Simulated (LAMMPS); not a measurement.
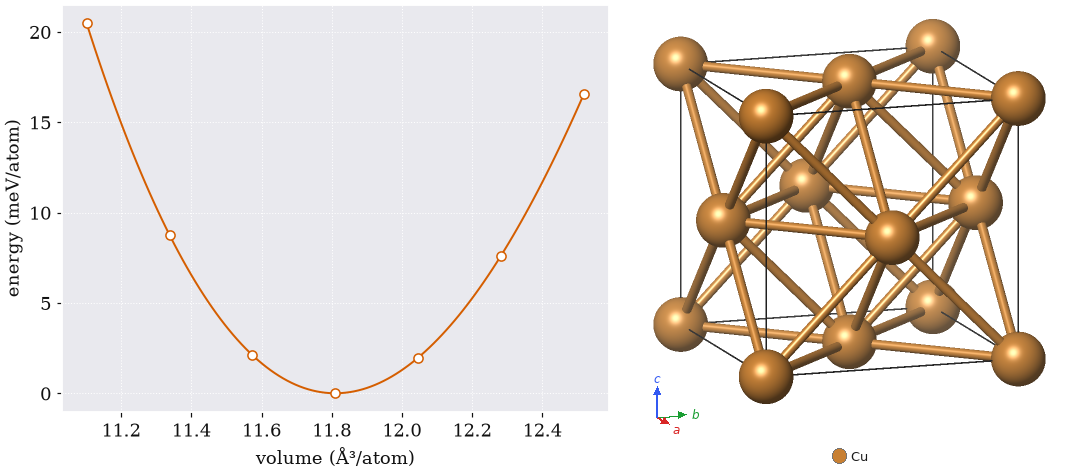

How it was computed, with LAMMPS 22 Jul 2025 update 4: interatomic potential or force field; energies at scaled volumes of the given cell, shape and fractions fixed unless a setting frees them, counted from the fit's minimum, third-order Birch-Murnaghan fit.

```tsv
setting	value
method	EAM
potentials	Cu_smf7.eam
```

Starting cell:
```xyz
1
Lattice="0.0000 1.8075 1.8075 1.8075 0.0000 1.8075 1.8075 1.8075 0.0000" Properties=species:S:1:pos:R:3 pbc="T T T"
Cu    0.0000    0.0000    0.0000
```

Figure. Energy against volume for Cu, space group Fm-3m (No. 225). The conventional cell is drawn beside the plot.

A third-order Birch–Murnaghan fit gives V0 = 11.81 Å³/atom, B0 = 138 GPa and B′ = 4.3. The energy is 20.49 meV/atom at volume 11.10 Å³/atom and 16.57 meV/atom at 12.52 Å³/atom; the lowest computed point is at volume 11.81 Å³/atom (0.00 meV/atom), and no other minimum shows.

A run of the LAMMPS calculation behind this took 0.09 s (wall time) on one thread of Arm Neoverse V1. Launch command: `lmp -in in.lammps -log none -nocite`. The host was shared with other jobs, which can slow a run.
